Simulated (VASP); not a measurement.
# Lattice of MnAu2 across functionals and dispersion corrections, part 2 of 5

How much does the cell of MnAu2 depend on the functional? The start is a computed cell from the Materials Project.

VASP 6.6.1, plane waves and PAW; the level of theory is named at each step.

So far. Step 2 (Magnetic order: ferromagnetic): The run ends ferromagnetic with a largest moment of 3.75 μB, and the mesh shows no gap.

## Step 3: Magnetic order: antiferromagnetic, q = (0, 0, 1/2)

This step: LDA, spin-polarised from an antiferromagnetic start; plane waves and PAW (Mn_pv, Au) (VASP 6.6.1).

System of this step: MnAu2. It takes space group I4/mmm (No. 139, tetragonal). The conventional cell has a = 3.388 Å, b = 3.388 Å, c = 8.755 Å, α = 90.00°, β = 90.00°, γ = 90.00°. Nearest to Mn lie 10 Au at 2.78 to 2.97 Å. Nearest to Au lie 5 Mn at 2.78 to 2.97 Å and 5 Au at 2.81 to 2.86 Å. Farther neighbours are not listed.

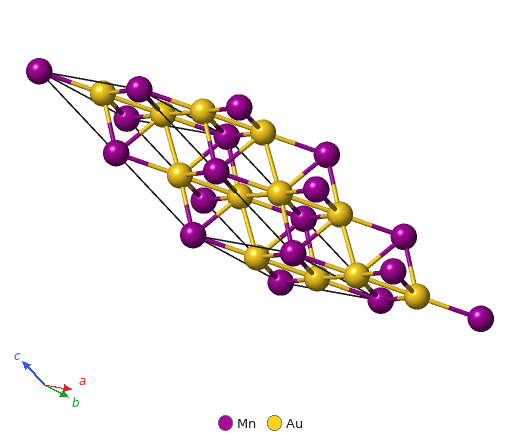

The cell of this step (manganese purple, gold yellow). 2×1×1 cells are drawn. Some periodic images of atoms are drawn too.

Next, a pattern with opposite moments, which needs a doubled cell; q is given in the reciprocal vectors of the primitive cell.

INCAR

```
SYSTEM = MnAu2
PREC = Accurate
ENCUT = 400
EDIFF = 1E-06
NELM = 100
ISMEAR = -1
SIGMA = 0.05
LREAL = .FALSE.
ALGO = Normal
GGA = CA
NBANDS = 46
ISPIN = 2
MAGMOM = 4 -4 0 0 0 0
LASPH = .TRUE.
LMAXMIX = 4
LORBIT = 11
LWAVE = .FALSE.
LCHARG = .FALSE.
KPAR = 8
ISIF = 2
```

POSCAR

```
MnAu2
1.0
   -1.6941179184      1.6941179184      4.3776572986
    1.6941179184     -1.6941179184      4.3776572986
    3.3882358368      3.3882358368     -8.7553145972
Mn Au
2 4
Direct
    0.0000000000      0.0000000000      0.0000000000
    0.0000000000      0.0000000000      0.5000000000
    0.6603277800      0.6603277800      0.0000000000
    0.6603277800      0.6603277800      0.5000000000
    0.3396722200      0.3396722200      0.0000000000
    0.3396722200      0.3396722200      0.5000000000
```

KPOINTS

```
Automatic mesh
0
Gamma
7 7 7
0 0 0
```

Potentials, in the order of the species: Mn_pv and Au (PBE family, release 64).

Started as:

```console
$ mpirun -np 8 vasp_std
```

Output:

```text
[banner, memory and clock lines left out]
running    8 mpi-ranks, on    1 nodes
 distrk:  each k-point on    1 cores,    8 groups
 distr:  one band on    1 cores,    1 groups

 POSCAR found type information on POSCAR MnAu
 POSCAR found :  2 types and       6 ions
 [... a notice as in an earlier step ...]

 [... a notice as in an earlier step ...]

 LDA part: xc-table for (Slater(with rela. corr.)+CA(PZ))
 , standard interpolation
 POSCAR, INCAR and KPOINTS ok, starting setup
 FFT: planning ... GRIDC
 FFT: planning ... GRID_SOFT
 FFT: planning ... GRID
 WAVECAR not read
 entering main loop
       N       E                     dE             d eps       ncg     rms          rms(c)
DAV:   1     0.592515103179E+03    0.59252E+03   -0.31939E+04 12736   0.138E+03
DAV:   2    -0.755800684772E+01   -0.60007E+03   -0.56824E+03 12126   0.389E+02
DAV:   3    -0.405766293153E+02   -0.33019E+02   -0.31759E+02 12982   0.992E+01
DAV:   4    -0.411765350575E+02   -0.59991E+00   -0.59826E+00 12874   0.136E+01
DAV:   5    -0.411851259897E+02   -0.85909E-02   -0.85904E-02 12704   0.175E+00    0.218E+01
DAV:   6    -0.381867091044E+02    0.29984E+01   -0.20880E+01 11978   0.368E+01    0.163E+01
DAV:   7    -0.376010612835E+02    0.58565E+00   -0.13069E+01 12998   0.422E+01    0.125E+01
DAV:   8    -0.370808775061E+02    0.52018E+00   -0.11934E+00 12502   0.103E+01    0.538E+00
DAV:   9    -0.370520304098E+02    0.28847E-01   -0.21909E-01 14020   0.424E+00    0.238E+00
DAV:  10    -0.370568753924E+02   -0.48450E-02   -0.46198E-02 12382   0.195E+00    0.587E-01
DAV:  11    -0.370574969622E+02   -0.62157E-03   -0.70291E-03 14488   0.862E-01    0.118E-01
DAV:  12    -0.370576239757E+02   -0.12701E-03   -0.90436E-04 12562   0.189E-01    0.536E-02
DAV:  13    -0.370576211879E+02    0.27878E-05   -0.58560E-05 12770   0.420E-02    0.223E-02
DAV:  14    -0.370576202560E+02    0.93183E-06   -0.43134E-06 12358   0.139E-02
   1 F= -.37057620E+02 E0= -.37038056E+02  d E =-.391284E-01  mag=     0.0000
```

The job ended after 71 s (8 MPI ranks of Intel Xeon 6975P-C (Granite Rapids), shared host; peak memory 3.6 GiB).

OUTCAR, selected parts (step 3):

```text
  LATTYP: Found a base centered orthorhombic cell.
 ALAT       =     4.7916890729
 B/A-ratio  =     1.8271875458
 C/A-ratio  =     1.0000000000

 Subroutine GETGRP returns: Found  8 space group operations
 (whereof  8 operations were pure point group operations)

The static configuration has the point symmetry D_2h.

 Found     64 irreducible k-points:

   k-points           NKPTS =     64   k-points in BZ     NKDIM =     64   number of bands    NBANDS=     46

   dimension x,y,z NGX =    36 NGY =   36 NGZ =   70
   dimension x,y,z NGXF=    72 NGYF=   72 NGZF=  140

   ENCUT  =  400.0 eV  29.40 Ry    5.42 a.u.   8.14  8.14 16.28*2*pi/ulx,y,z

   NELECT =      70.0000    total number of electrons

 E-fermi :   8.3478

 spin component 1
 k-point     1 :       0.0000    0.0000    0.0000
  band No.  band energies     occupation
    ...
     31       6.4988      1.00000
     32       6.5858      1.00000
     33       7.1885      1.00000
     34       8.2047      0.94594
     35       8.2168      0.93224
     36       8.4510      0.11279
     37       9.2203      0.00000
     38       9.5513      0.00000
     39      10.8374      0.00000
     40      10.9999      0.00000
    ...

 k-point     2 :       0.1429   -0.0000    0.0000
  band No.  band energies     occupation
    ...
     30       5.9775      1.00000
     31       6.3531      1.00000
     32       6.5543      1.00000
     33       7.0673      1.00000
     34       8.0146      0.99873
     35       8.4306      0.16041
     36       8.5641      0.01305
     37       9.2432      0.00000
     38       9.5473      0.00000
     39      10.4969      0.00000
    ...

 k-point     3 :       0.2857    0.0000    0.0000
  band No.  band energies     occupation
    ...
     31       6.2880      1.00000
     32       6.4642      1.00000
     33       6.9552      1.00000
     34       7.5623      1.00000
     35       8.3035      0.70830
     36       8.4523      0.11022
     37       9.2542      0.00000
     38       9.4865      0.00000
     39       9.9100      0.00000
     40      10.2690      0.00000
    ...

 k-point     4 :       0.4286   -0.0000    0.0000
  band No.  band energies     occupation
    ...
     32       6.7131      1.00000
     33       6.9313      1.00000
     34       7.0378      1.00000
     35       7.3161      1.00000
     36       8.2916      0.75483
     37       8.3965      0.27426
     38       9.2675      0.00000
     39       9.5213      0.00000
     40       9.6897      0.00000
     41       9.7321      0.00000
    ...

  Total       -6.2841619     -6.2841619     -6.6558329      0.0957260     -0.0000000      0.0000000
  in kB     -100.1702898   -100.1702898   -106.0947693      1.5258841     -0.0000000      0.0000000
  external PRESSURE =    -102.1451163 kB  Pullay stress =       0.0000000 kB

  energy-cutoff  :      400.00
  volume of cell :      100.51
      direct lattice vectors                 reciprocal lattice vectors
    -1.694117918  1.694117918  4.377657299     0.000000000  0.295138842  0.114216341
     1.694117918 -1.694117918  4.377657299     0.295138842  0.000000000  0.114216341
     3.388235837  3.388235837 -8.755314597     0.147569421  0.147569421  0.000000000

 POSITION                                       TOTAL-FORCE (eV/Angst)
 -----------------------------------------------------------------------------------
      0.00000      0.00000      0.00000        -0.000000     -0.000000     -0.000000
      1.69412      1.69412     -4.37766        -0.000000     -0.000000     -0.000000
      0.00000      0.00000      5.78138         0.000000      0.000000      0.074841
      1.69412      1.69412      1.40372         0.000000      0.000000      0.074841
      0.00000      0.00000      2.97394        -0.000000     -0.000000     -0.074841
      1.69412      1.69412     -1.40372         0.000000      0.000000     -0.074841
 -----------------------------------------------------------------------------------
    total drift:                               -0.000000      0.000000      0.000000

  FREE ENERGIE OF THE ION-ELECTRON SYSTEM (eV)
  ---------------------------------------------------
  free  energy   TOTEN  =       -37.0576202560 eV

  energy  without entropy=      -37.0184918272  energy(sigma->0) =      -37.03805604

 total charge
# of ion       s       p       d       tot
------------------------------------------
    1        0.265   6.209   4.966  11.440
    2        0.265   6.209   4.966  11.440
    3        0.622   0.378   8.679   9.679
    4        0.622   0.378   8.679   9.679
    5        0.622   0.378   8.679   9.679
    6        0.622   0.378   8.679   9.679
--------------------------------------------------
tot          3.018  13.931  44.647  61.596

 magnetization (x)
# of ion       s       p       d       tot
------------------------------------------
    1        0.024   0.026   3.703   3.753
    2       -0.024  -0.026  -3.703  -3.753
    3       -0.017   0.001   0.012  -0.004
    4        0.017  -0.001  -0.012   0.004
    5       -0.017   0.001   0.012  -0.004
    6        0.017  -0.001  -0.012   0.004
--------------------------------------------------
tot          0.000   0.000  -0.000  -0.000

[... 6 further parts left out ...]
```

At this level the cell is under a tension of 10.2 GPa, so at these settings it is away from equilibrium.

This step gave:

```
electrons               : 70
bands                   : 46
irreducible k-points    : 64
symmetry operations     : 8
free energy (TOTEN)     : -37.06 eV
energy at zero smearing : -37.04 eV
Fermi energy            : 8.348 eV
pressure                : -10.21 GPa
```

Spin moment in the PAW sphere by atom:

| atom | spin moment in the PAW sphere (μB) |
| --- | --- |
| Mn1 | 3.75 |
| Mn2 | -3.75 |
| Au3 | 0.00 |
| Au4 | 0.00 |
| Au5 | 0.00 |
| Au6 | 0.00 |

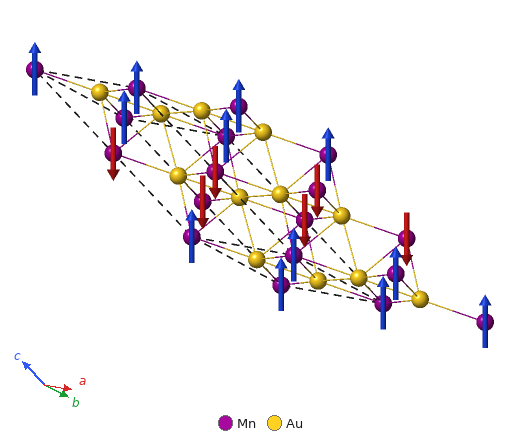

Spin moment in the PAW sphere as arrows, the longest 3.75 μB. Up and down stand for the sign. Arrows give size and sign along the axis of quantisation, drawn up and down the page. The two directions have two colours. 2×1×1 cells are drawn. Some periodic images of atoms are drawn too.

Force by atom:

| atom | x (eV/Å) | y (eV/Å) | z (eV/Å) | size |
| --- | --- | --- | --- | --- |
| Mn1 | 0.0000 | 0.0000 | 0.0000 | 0.0000 |
| Mn2 | 0.0000 | 0.0000 | 0.0000 | 0.0000 |
| Au3 | 0.0000 | 0.0000 | 0.0748 | 0.0748 |
| Au4 | 0.0000 | 0.0000 | 0.0748 | 0.0748 |
| Au5 | 0.0000 | 0.0000 | -0.0748 | 0.0748 |
| Au6 | 0.0000 | 0.0000 | -0.0748 | 0.0748 |

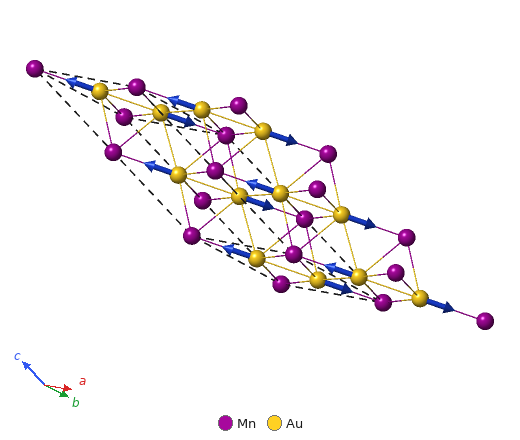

Force as arrows, the longest 0.0748 eV/Å. 2×1×1 cells are drawn. Some periodic images of atoms are drawn too.

The energy lies +59.5 meV an atom from the first pattern. The run ends antiferromagnetic with a largest moment of 3.75 μB, and the mesh shows no gap.

## Step 4: Magnetic order: antiferromagnetic, q = (1/2, 1/2, 1/2)

Next, a pattern with opposite moments, which needs a doubled cell; q is given in the reciprocal vectors of the primitive cell.

INCAR is that of step 3.

POSCAR

```
MnAu2
1.0
   -3.3882358368      3.3882358368      8.7553145972
    0.0000000000      0.0000000000      8.7553145972
    0.0000000000      3.3882358368      0.0000000000
Mn Au
2 4
Direct
    0.0000000000      0.0000000000      0.0000000000
    0.5000000000      0.0000000000      0.0000000000
    0.0000000000      0.6603277800      0.0000000000
    0.5000000000      0.6603277800      0.0000000000
    0.0000000000      0.3396722200      0.0000000000
    0.5000000000      0.3396722200      0.0000000000
```

KPOINTS

```
Automatic mesh
0
Gamma
9 9 9
0 0 0
```

Started as:

```console
$ mpirun -np 8 vasp_std
```

Output:

```text
[... set-up lines as in an earlier step ...]
 entering main loop
       N       E                     dE             d eps       ncg     rms          rms(c)
DAV:   1     0.593351207309E+03    0.59335E+03   -0.31834E+04 14944   0.138E+03
DAV:   2    -0.723648749749E+01   -0.60059E+03   -0.56898E+03 14240   0.390E+02
DAV:   3    -0.406403437967E+02   -0.33404E+02   -0.32184E+02 15392   0.996E+01
DAV:   4    -0.412508271187E+02   -0.61048E+00   -0.60858E+00 14940   0.137E+01
DAV:   5    -0.412596471664E+02   -0.88200E-02   -0.88191E-02 14980   0.176E+00    0.216E+01
DAV:   6    -0.380229961891E+02    0.32367E+01   -0.18792E+01 14122   0.355E+01    0.152E+01
DAV:   7    -0.377766243285E+02    0.24637E+00   -0.11530E+01 15160   0.400E+01    0.125E+01
DAV:   8    -0.372456589844E+02    0.53097E+00   -0.96188E-01 14888   0.100E+01    0.527E+00
DAV:   9    -0.372121436912E+02    0.33515E-01   -0.38541E-01 16034   0.619E+00    0.214E+00
DAV:  10    -0.372053653927E+02    0.67783E-02   -0.97957E-02 14726   0.344E+00    0.458E-01
DAV:  11    -0.372051612873E+02    0.20411E-03   -0.83281E-03 15788   0.847E-01    0.128E-01
DAV:  12    -0.372052474870E+02   -0.86200E-04   -0.89096E-04 14712   0.237E-01    0.592E-02
DAV:  13    -0.372052442646E+02    0.32223E-05   -0.72125E-05 15760   0.651E-02    0.230E-02
DAV:  14    -0.372052435936E+02    0.67103E-06   -0.85016E-06 14978   0.234E-02
   1 F= -.37205244E+02 E0= -.37191748E+02  d E =-.269907E-01  mag=     0.0000
```

Elapsed: 91 s, on 8 MPI ranks; peak memory 4 GiB.

From OUTCAR (step 4):

```text
  LATTYP: Found a simple tetragonal cell.
 ALAT       =     3.3882358368
 C/A-ratio  =     2.5840334082

The static configuration has the point symmetry D_4h.

 Found     75 irreducible k-points:

   k-points           NKPTS =     75   k-points in BZ     NKDIM =     75   number of bands    NBANDS=     46

   dimension x,y,z NGX =    70 NGY =   60 NGZ =   24
   dimension x,y,z NGXF=   140 NGYF=  120 NGZF=   48

   ENCUT  =  400.0 eV  29.40 Ry    5.42 a.u.  16.28 14.28  5.53*2*pi/ulx,y,z

   NELECT =      70.0000    total number of electrons

 E-fermi :   8.4234

 spin component 1
 k-point     1 :       0.0000    0.0000    0.0000
  band No.  band energies     occupation
    ...
     30       6.0629      1.00000
     31       6.2158      1.00000
     32       6.4574      1.00000
     33       6.4574      1.00000
     34       6.9643      1.00000
     35       8.6275      0.01660
     36       8.9834      0.00001
     37       9.3200      0.00000
     38       9.3200      0.00000
     39       9.8023      0.00000
    ...

 k-point     2 :       0.1111    0.0000    0.0000
  band No.  band energies     occupation
    ...
     30       5.9980      1.00000
     31       6.2347      1.00000
     32       6.3865      1.00000
     33       6.6019      1.00000
     34       6.9075      1.00000
     35       8.6787      0.00602
     36       9.0082      0.00001
     37       9.1788      0.00000
     38       9.3996      0.00000
     39       9.7089      0.00000
    ...

 k-point     3 :       0.2222    0.0000    0.0000
  band No.  band energies     occupation
    ...
     30       6.0649      1.00000
     31       6.2434      1.00000
     32       6.2755      1.00000
     33       6.7993      1.00000
     34       6.8152      1.00000
     35       8.7316      0.00210
     36       8.9039      0.00007
     37       8.9911      0.00001
     38       9.5920      0.00000
     39       9.5963      0.00000
    ...

 k-point     4 :       0.3333    0.0000    0.0000
  band No.  band energies     occupation
    ...
     31       6.1600      1.00000
     32       6.2818      1.00000
     33       6.8414      1.00000
     34       6.9403      1.00000
     35       7.8103      1.00000
     36       8.5732      0.04757
     37       8.7762      0.00086
     38       9.2934      0.00000
     39       9.5374      0.00000
     40       9.8003      0.00000
    ...

  Total       -6.2198904     -6.2198904     -6.2194889      0.0000000      0.0000000      0.0000000
  in kB      -99.1457946    -99.1457946    -99.1393933      0.0000000      0.0000000      0.0000000
  external PRESSURE =     -99.1436609 kB  Pullay stress =       0.0000000 kB

  energy-cutoff  :      400.00
  volume of cell :      100.51
      direct lattice vectors                 reciprocal lattice vectors
    -3.388235837  3.388235837  8.755314597    -0.295138842  0.000000000  0.000000000
     0.000000000  0.000000000  8.755314597     0.295138842  0.000000000  0.114216341
     0.000000000  3.388235837  0.000000000     0.295138842  0.295138842  0.000000000

 POSITION                                       TOTAL-FORCE (eV/Angst)
 -----------------------------------------------------------------------------------
      0.00000      0.00000      0.00000         0.000000      0.000000      0.000000
     -1.69412      1.69412      4.37766         0.000000      0.000000      0.000000
      0.00000      0.00000      5.78138         0.000000     -0.000000      0.100095
     -1.69412      1.69412     10.15903         0.000000     -0.000000      0.100095
      0.00000      0.00000      2.97394        -0.000000      0.000000     -0.100095
     -1.69412      1.69412      7.35159        -0.000000      0.000000     -0.100095
 -----------------------------------------------------------------------------------
    total drift:                               -0.000000      0.000000      0.000000

  FREE ENERGIE OF THE ION-ELECTRON SYSTEM (eV)
  ---------------------------------------------------
  free  energy   TOTEN  =       -37.2052435936 eV

  energy  without entropy=      -37.1782528487  energy(sigma->0) =      -37.19174822

 total charge
# of ion       s       p       d       tot
------------------------------------------
    1        0.268   6.209   4.959  11.436
    2        0.268   6.209   4.959  11.436
    3        0.625   0.380   8.676   9.681
    4        0.625   0.380   8.676   9.681
    5        0.625   0.380   8.676   9.681
    6        0.625   0.380   8.676   9.681
--------------------------------------------------
tot          3.036  13.937  44.622  61.594

 magnetization (x)
# of ion       s       p       d       tot
------------------------------------------
    1        0.024   0.018   3.767   3.808
    2       -0.024  -0.018  -3.767  -3.808
    3        0.019   0.005  -0.075  -0.050
    4       -0.019  -0.005   0.075   0.050
    5        0.019   0.005  -0.075  -0.050
    6       -0.019  -0.005   0.075   0.050
--------------------------------------------------
tot          0.000   0.000   0.000   0.000

[... 1 part as in an earlier step ...]

[... 6 further parts left out ...]
```

At this level the cell is under a tension of 9.9 GPa, so at these settings it is away from equilibrium.

This step gave:

```
irreducible k-points    : 75
symmetry operations     : 16
free energy (TOTEN)     : -37.21 eV
energy at zero smearing : -37.19 eV
Fermi energy            : 8.423 eV
pressure                : -9.914 GPa
```

Spin moment in the PAW sphere by atom:

| atom | spin moment in the PAW sphere (μB) |
| --- | --- |
| Mn1 | 3.81 |
| Mn2 | -3.81 |
| Au3 | -0.05 |
| Au4 | 0.05 |
| Au5 | -0.05 |
| Au6 | 0.05 |

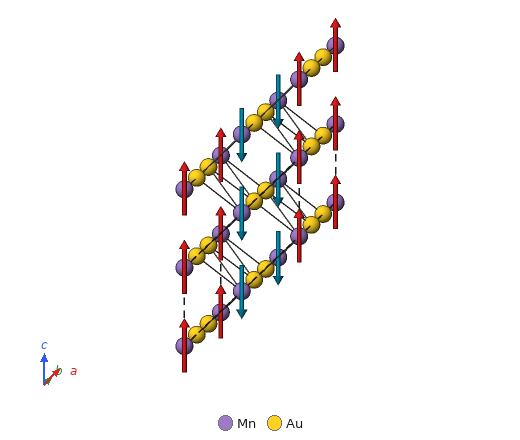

Spin moment in the PAW sphere as arrows, the longest 3.81 μB. Up and down stand for the sign. Arrows give size and sign along the axis of quantisation, drawn up and down the page. The two directions have two colours. 1×1×2 cells are drawn. Some periodic images of atoms are drawn too.

Force by atom:

| atom | x (eV/Å) | y (eV/Å) | z (eV/Å) | size |
| --- | --- | --- | --- | --- |
| Mn1 | 0.000 | 0.000 | 0.000 | 0.000 |
| Mn2 | 0.000 | 0.000 | 0.000 | 0.000 |
| Au3 | 0.000 | 0.000 | 0.100 | 0.100 |
| Au4 | 0.000 | 0.000 | 0.100 | 0.100 |
| Au5 | 0.000 | 0.000 | -0.100 | 0.100 |
| Au6 | 0.000 | 0.000 | -0.100 | 0.100 |

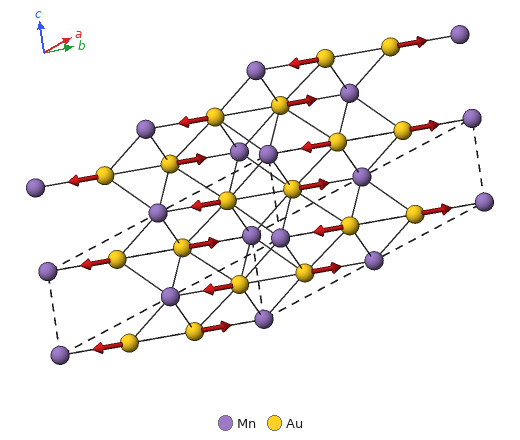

Force as arrows, the longest 0.100 eV/Å. 1×1×2 cells are drawn. Some periodic images of atoms are drawn too.

The energy lies +33.8 meV an atom from the first pattern. The run ends antiferromagnetic with a largest moment of 3.81 μB, and the mesh shows no gap.

[end of part 2 of 5]

[Lines on the potential files, build, host, timing and source positions are cut from VASP's logs without a mark.]

[Logs are printed without paths, hosts, clocks, repeated set-up lines and the standing remarks that a program may print on its own settings, such as how far it seeks lower states.]

[Hosts, paths, dates, database ids (printed as entryN), source tags and the programs' standing remarks are cut or masked in the printed files.]

[A measured line is paired with the nearest computed mode of its activity, which favours agreement.]

[In band tables of VASP the shares of atoms and orbitals are scaled to a sum of 1 inside the atoms' spheres.]
